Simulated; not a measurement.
## Geometry relaxation of CH8SSi3

CH8SSi3, computed with RKS PBE0-D4/def2-TZVP.

The geometry: PBE-D4/def2-SVP start. Figures and captions count atoms from 1; the log counts them from 0 in places.

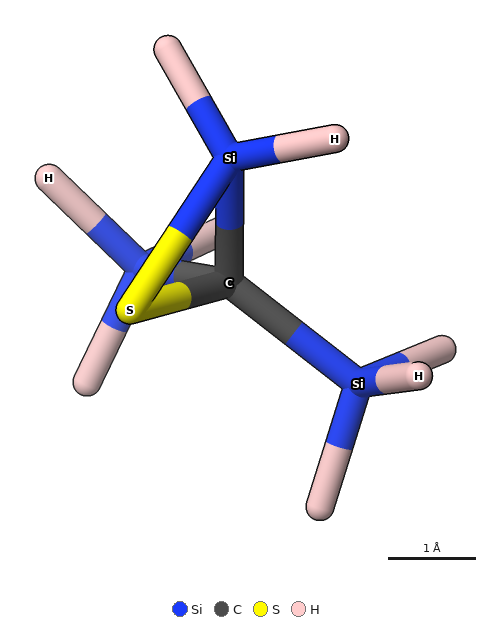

Figure 1. The structure as given in the input (stick view, seen at a tilt). Bond lengths as drawn: C–S 1.93 Å, C–Si 1.87 to 1.89 Å, H–Si 1.50 to 1.51 Å and S–Si 2.12 Å.

**Key numbers**

| quantity | value |
| --- | --- |
| outcome | converged |
| total energy | −35622.2670 eV |
| mean-field energy | −35621.8832 eV |
| dispersion energy | −0.3838 eV |
| SCF solution under orbital rotations | stable |
| largest force (length of the vector) at the end | 0.005 eV/Å |
| dipole moment | 1.68 D |
| hardware | 4 threads of Arm Neoverse V2, 23 GiB of memory available, shared host |
| wall time | 27 s (CPU time 1.7 min) |
| peak memory | 0.76 GiB |

**Input**
```yaml
crystal:
  periodic: [false, false, false]
  atoms:
    - {symbol: Si, position_ang: [-1.768784, 0.117437, -0.460449]}
    - {symbol: C, position_ang: [0.092777, 0.130648, -0.137176]}
    - {symbol: Si, position_ang: [1.037280, -1.505668, -0.170126]}
    - {symbol: Si, position_ang: [0.786131, 1.515309, 0.906046]}
    - {symbol: S, position_ang: [0.978807, 1.470417, -1.209164]}
    - {symbol: H, position_ang: [-2.317297, 1.508457, -0.298387]}
    - {symbol: H, position_ang: [-2.050304, -0.368667, -1.856041]}
    - {symbol: H, position_ang: [-2.447778, -0.804704, 0.520308]}
    - {symbol: H, position_ang: [0.423904, -2.465982, 0.817299]}
    - {symbol: H, position_ang: [2.475094, -1.263262, 0.198625]}
    - {symbol: H, position_ang: [0.971999, -2.115978, -1.543603]}
    - {symbol: H, position_ang: [2.001197, 1.247141, 1.735810]}
    - {symbol: H, position_ang: [-0.162526, 2.500052, 1.511858]}
basis:
  gaussian: {orbitals: def2-TZVP}
hamiltonian: {xc: pbe0, dispersion: d4}
relax: {f_tol: 0.005, max_steps: 150}
```

Command:
```bash
dft run in.yaml --threads 4 --pin off --events-out ev --progress --plain --max-ram 10444MiB
```

**Log**
```
Functional definition: PBE0
  name "PBE0"
  cite "Adamo & Barone, J. Chem. Phys. 110, 6158 (1999) doi:10.1063/1.478522"
  cite "Perdew, Burke & Ernzerhof, Phys. Rev. Lett. 77, 3865 (1996) doi:10.1103/PhysRevLett.77.3865"
  parent pbe
  parameter a = 0.25
  parameter kappa = 0.804
  parameter beta = 0.06672455060314922
  exchange = (1 - a)*pbe_x(kappa = kappa, mu = beta*pi^2/3) + a*exact_x
  correlation = pbe_c(beta = beta)
1607 factors; their error is unknown
mean field evaluation 1: about -35616.3824 eV, gradient 4.7e1 eV
mean field evaluation 2: about -35604.9146 eV, gradient 7.6e1 eV
mean field evaluation 4: about -35621.6793 eV, gradient 3.2e0 eV
mean field evaluation 8: about -35621.7035 eV, gradient 6.3e-2 eV
mean field evaluation 16: about -35621.8262 eV, gradient 5.4e-5 eV
mean field -35621.82618574 eV, -1309.0779669850 hartree, gradient 5.4e-5 eV, S^2 0.000000; 0 other end points of the search recorded, 0 dependent functions left out
the calculation of the forces begins
reference -35621.82622665 eV, -1309.0779684882 hartree; 36, 36 occupied and 191, 191 virtual orbitals, 1607 factors
relax step   1: F+E_penalty+E_count = -35622.20576853 eV  Δ(F+E_penalty+E_count) = +0.000e0 eV  max|allowed force component| = 7.923e-1 eV/Å  Δτ_max = 0.0000 Å  (26 SCF iters, accepted)
these checks for a lower state are left out or cut short: starts, cluster_reference, orbital_swaps, neighbouring_geometries, increment
1607 factors; their error is unknown
mean field -35621.87747641 eV, -1309.0798518823 hartree, gradient 2.1e-5 eV, S^2 0.000000; 0 other end points of the search recorded, 0 dependent functions left out
the calculation of the forces begins
reference -35621.87751705 eV, -1309.0798533759 hartree; 36, 36 occupied and 191, 191 virtual orbitals, 1607 factors
relax step   2: F+E_penalty+E_count = -35622.25969706 eV  Δ(F+E_penalty+E_count) = -5.393e-2 eV  max|allowed force component| = 2.310e-1 eV/Å  Δτ_max = 0.0301 Å  (32 SCF iters, accepted)
these checks for a lower state are left out or cut short: starts, cluster_reference, orbital_swaps, neighbouring_geometries, increment
1607 factors; their error is unknown
mean field -35621.88281781 eV, -1309.0800481752 hartree, gradient 2.0e-5 eV, S^2 0.000000; 0 other end points of the search recorded, 0 dependent functions left out
the calculation of the forces begins
reference -35621.88285836 eV, -1309.0800496653 hartree; 36, 36 occupied and 191, 191 virtual orbitals, 1607 factors
relax step   3: F+E_penalty+E_count = -35622.26656933 eV  Δ(F+E_penalty+E_count) = -6.872e-3 eV  max|allowed force component| = 5.057e-2 eV/Å  Δτ_max = 0.0164 Å  (31 SCF iters, accepted)
these checks for a lower state are left out or cut short: starts, cluster_reference, orbital_swaps, neighbouring_geometries, increment
1607 factors; their error is unknown
mean field evaluation 32: about -35621.7633 eV, gradient 1.1e-3 eV
mean field -35621.88308845 eV, -1309.0800581209 hartree, gradient 2.0e-5 eV, S^2 0.000000; 0 other end points of the search recorded, 0 dependent functions left out
the calculation of the forces begins
reference -35621.88312900 eV, -1309.0800596111 hartree; 36, 36 occupied and 191, 191 virtual orbitals, 1607 factors
relax step   4: F+E_penalty+E_count = -35622.26691062 eV  Δ(F+E_penalty+E_count) = -3.413e-4 eV  max|allowed force component| = 1.431e-2 eV/Å  Δτ_max = 0.0119 Å  (31 SCF iters, accepted)
these checks for a lower state are left out or cut short: starts, cluster_reference, orbital_swaps, neighbouring_geometries, increment
1607 factors; their error is unknown
mean field -35621.88318481 eV, -1309.0800616623 hartree, gradient 2.0e-5 eV, S^2 0.000000; 0 other end points of the search recorded, 0 dependent functions left out
the calculation of the forces begins
reference -35621.88322537 eV, -1309.0800631529 hartree; 36, 36 occupied and 191, 191 virtual orbitals, 1607 factors
relax step   5: F+E_penalty+E_count = -35622.26695819 eV  Δ(F+E_penalty+E_count) = -4.756e-5 eV  max|allowed force component| = 3.819e-3 eV/Å  Δτ_max = 0.0049 Å  (24 SCF iters, accepted)
```

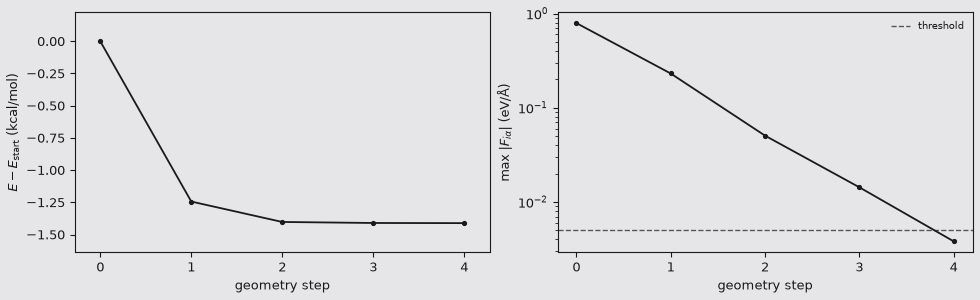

Figure 2. Progress of the relaxation, step by step (the first geometry is step 0 here and step 1 in the log).

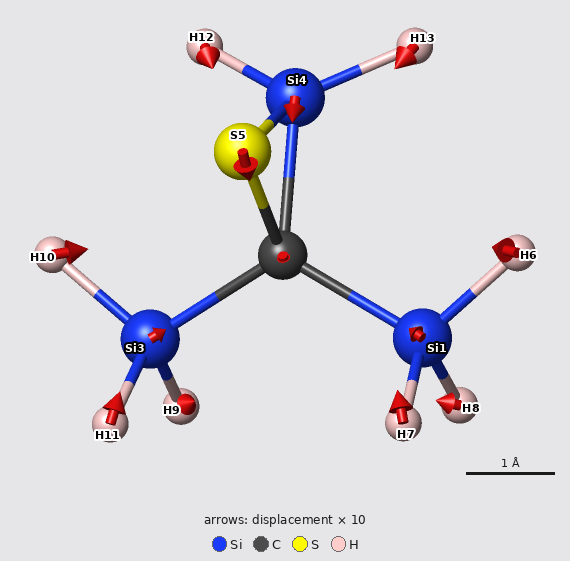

Figure 3. The starting structure with the displacements as red arrows, magnified 10 times (ball-and-stick view, seen at a tilt). The two geometries are laid on each other by the best rigid fit. After 4 geometry steps the energy has fallen by 1.41 kcal/mol. Largest force component: 0.79 eV/Å at the start, 0.0038 eV/Å at the end. The largest move after the best rigid fit is that of S5, 0.044 Å. Largest moves by element: S 0.044 Å, H 0.044 Å, Si 0.031 Å, C 0.012 Å. Among the contacts that change: Si4–S5 2.124 → 2.087 Å, C2–S5 1.931 → 1.900 Å, C2–Si4 1.867 → 1.842 Å, C2–Si3 1.890 → 1.864 Å. (Atoms are counted from 1 in the order of the input.)

```
1607 factors; their error is unknown
mean field -35621.88318481 eV, -1309.0800616623 hartree, gradient 2.1e-5 eV, S^2 0.000000; 1 other end points of the search recorded, 0 dependent functions left out
the calculation of the forces begins
reference -35621.88322537 eV, -1309.0800631529 hartree; 36, 36 occupied and 191, 191 virtual orbitals, 1607 factors
Total energy: -35622.26699875 eV, -1309.0941665642 hartree
Atom 0 at    -1.749489     0.116691    -0.450878 Å, force     0.001388     0.003819    -0.003669 eV/Å
Atom 1 at     0.087350     0.121834    -0.131628 Å, force     0.001035     0.001731    -0.000084 eV/Å
Atom 2 at     1.025939    -1.488738    -0.163621 Å, force     0.003142     0.002701    -0.003436 eV/Å
Atom 3 at     0.775954     1.494264     0.885159 Å, force    -0.001448    -0.002756    -0.000747 eV/Å
Atom 4 at     0.957130     1.435418    -1.193047 Å, force    -0.000461    -0.000645     0.000192 eV/Å
Atom 5 at    -2.286683     1.490818    -0.272803 Å, force     0.000109    -0.001909     0.000888 eV/Å
Atom 6 at    -2.026826    -0.343144    -1.836657 Å, force    -0.001390    -0.000057     0.000967 eV/Å
Atom 7 at    -2.420966    -0.806459     0.505143 Å, force    -0.000046    -0.001073     0.001630 eV/Å
Atom 8 at     0.411599    -2.445137     0.798123 Å, force    -0.001152    -0.000439     0.001538 eV/Å
Atom 9 at     2.441574    -1.244307     0.216829 Å, force    -0.001818    -0.000754     0.000691 eV/Å
Atom 10 at     0.978915    -2.081524    -1.525659 Å, force     0.000465    -0.001117     0.001192 eV/Å
Atom 11 at     1.980499     1.240237     1.702584 Å, force     0.000222     0.000168     0.000407 eV/Å
Atom 12 at    -0.154496     2.475246     1.481455 Å, force    -0.000046     0.000329     0.000432 eV/Å
Dipole moment:    -0.000750     0.060358     0.344305 e Å
```

**Trajectory as extended XYZ (Å, eV, eV/Å), 5 frames, from step=1 to step=5**
```
13
Properties=species:S:1:pos:R:3:forces:R:3 step=1 energy=-35622.20577
Si   -1.7688    0.1174   -0.4604    0.1280   0.0320   0.0007
C     0.0928    0.1306   -0.1372    0.0978   0.1685   0.0075
Si    1.0373   -1.5057   -0.1701   -0.0349   0.1287  -0.0133
Si    0.7861    1.5153    0.9060   -0.0886  -0.2505  -0.5339
S     0.9788    1.4704   -1.2092   -0.2378  -0.2703   0.7923
H    -2.3173    1.5085   -0.2984    0.1245  -0.2941  -0.0304
H    -2.0503   -0.3687   -1.8560    0.0672   0.1049   0.2998
H    -2.4478   -0.8047    0.5203    0.1644   0.1939  -0.2072
H     0.4239   -2.4660    0.8173    0.1182   0.2208  -0.2133
H     2.4751   -1.2633    0.1986   -0.3081  -0.0440  -0.0763
H     0.9720   -2.1160   -1.5436    0.0107   0.1371   0.2942
H     2.0012    1.2471    1.7358   -0.2572   0.0739  -0.1847
H    -0.1625    2.5001    1.5119    0.2160  -0.2008  -0.1352
13
Properties=species:S:1:pos:R:3:forces:R:3 step=2 energy=-35622.25970
Si   -1.7587    0.1180   -0.4588    0.1338  -0.0154   0.0451
C     0.0863    0.1211   -0.1283    0.0897   0.1459  -0.0361
Si    1.0327   -1.4964   -0.1697   -0.0862   0.1119   0.0221
Si    0.7775    1.4991    0.8991   -0.0505  -0.1243  -0.2081
S     0.9667    1.4530   -1.1877   -0.1021  -0.1353   0.2310
H    -2.2976    1.4974   -0.2953    0.0309  -0.0698  -0.0084
H    -2.0339   -0.3626   -1.8421    0.0141   0.0302   0.0678
H    -2.4268   -0.7977    0.5130    0.0168   0.0453  -0.0546
H     0.4206   -2.4450    0.8073    0.0394   0.0327  -0.0522
H     2.4558   -1.2518    0.1974   -0.0739  -0.0095  -0.0191
H     0.9669   -2.0974   -1.5316    0.0087   0.0332   0.0669
H     1.9867    1.2437    1.7166   -0.0684   0.0112  -0.0332
H    -0.1558    2.4838    1.4950    0.0476  -0.0561  -0.0211
13
Properties=species:S:1:pos:R:3:forces:R:3 step=3 energy=-35622.26657
Si   -1.7482    0.1166   -0.4525    0.0040   0.0047  -0.0103
C     0.0877    0.1227   -0.1314    0.0273   0.0429  -0.0199
Si    1.0255   -1.4876   -0.1655    0.0036   0.0051  -0.0100
Si    0.7753    1.4933    0.8874   -0.0069  -0.0077   0.0245
S     0.9615    1.4436   -1.1896   -0.0311  -0.0506   0.0164
H    -2.2833    1.4923   -0.2891   -0.0081   0.0135   0.0057
H    -2.0234   -0.3563   -1.8335   -0.0069  -0.0041  -0.0125
H    -2.4229   -0.7963    0.5105    0.0019  -0.0058   0.0064
H     0.4203   -2.4412    0.8045   -0.0071  -0.0008   0.0053
H     2.4435   -1.2417    0.2009    0.0149   0.0003   0.0078
H     0.9659   -2.0846   -1.5244    0.0016  -0.0090  -0.0115
H     1.9755    1.2352    1.7092    0.0123   0.0008   0.0001
H    -0.1568    2.4692    1.4886   -0.0055   0.0108  -0.0019
13
Properties=species:S:1:pos:R:3:forces:R:3 step=4 energy=-35622.26691
Si   -1.7490    0.1172   -0.4519   -0.0079  -0.0089   0.0086
C     0.0873    0.1220   -0.1301   -0.0061  -0.0123  -0.0101
Si    1.0263   -1.4881   -0.1647   -0.0050  -0.0106   0.0089
Si    0.7752    1.4933    0.8871    0.0060   0.0095  -0.0037
S     0.9564    1.4346   -1.1918    0.0078   0.0143   0.0042
H    -2.2862    1.4918   -0.2776    0.0016  -0.0010   0.0002
H    -2.0256   -0.3468   -1.8366    0.0010   0.0021   0.0022
H    -2.4215   -0.8034    0.5065    0.0013   0.0037  -0.0049
H     0.4142   -2.4439    0.7998    0.0033   0.0026  -0.0047
H     2.4428   -1.2437    0.2123   -0.0017   0.0008  -0.0001
H     0.9753   -2.0822   -1.5261    0.0010   0.0020   0.0021
H     1.9799    1.2398    1.7046   -0.0004  -0.0012  -0.0014
H    -0.1548    2.4747    1.4836   -0.0007  -0.0011  -0.0014
13
Properties=species:S:1:pos:R:3:forces:R:3 step=5 energy=-35622.26696
Si   -1.7495    0.1167   -0.4509    0.0014   0.0038  -0.0037
C     0.0873    0.1218   -0.1316    0.0010   0.0017  -0.0001
Si    1.0259   -1.4887   -0.1636    0.0031   0.0027  -0.0034
Si    0.7760    1.4943    0.8852   -0.0014  -0.0028  -0.0007
S     0.9571    1.4354   -1.1930   -0.0005  -0.0006   0.0002
H    -2.2867    1.4908   -0.2728    0.0001  -0.0019   0.0009
H    -2.0268   -0.3431   -1.8367   -0.0014  -0.0001   0.0010
H    -2.4210   -0.8065    0.5051    0.0000  -0.0011   0.0016
H     0.4116   -2.4451    0.7981   -0.0012  -0.0004   0.0015
H     2.4416   -1.2443    0.2168   -0.0018  -0.0008   0.0007
H     0.9789   -2.0815   -1.5257    0.0005  -0.0011   0.0012
H     1.9805    1.2402    1.7026    0.0002   0.0002   0.0004
H    -0.1545    2.4752    1.4815    0.0000   0.0003   0.0004
```

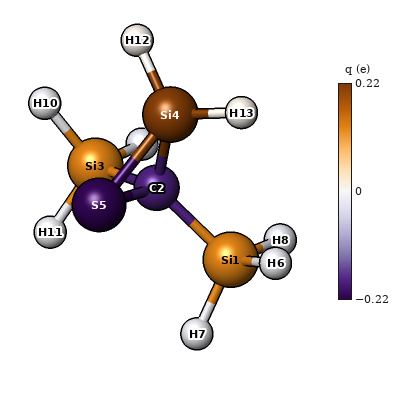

Figure 4. Mulliken charges, as the colour of each atom (ball-and-stick view, seen at a tilt; atoms are numbered from 1 in the order of the input). By element: Si +0.13 to +0.21, C −0.18, S −0.21 and H −0.02 to +0.01 e.
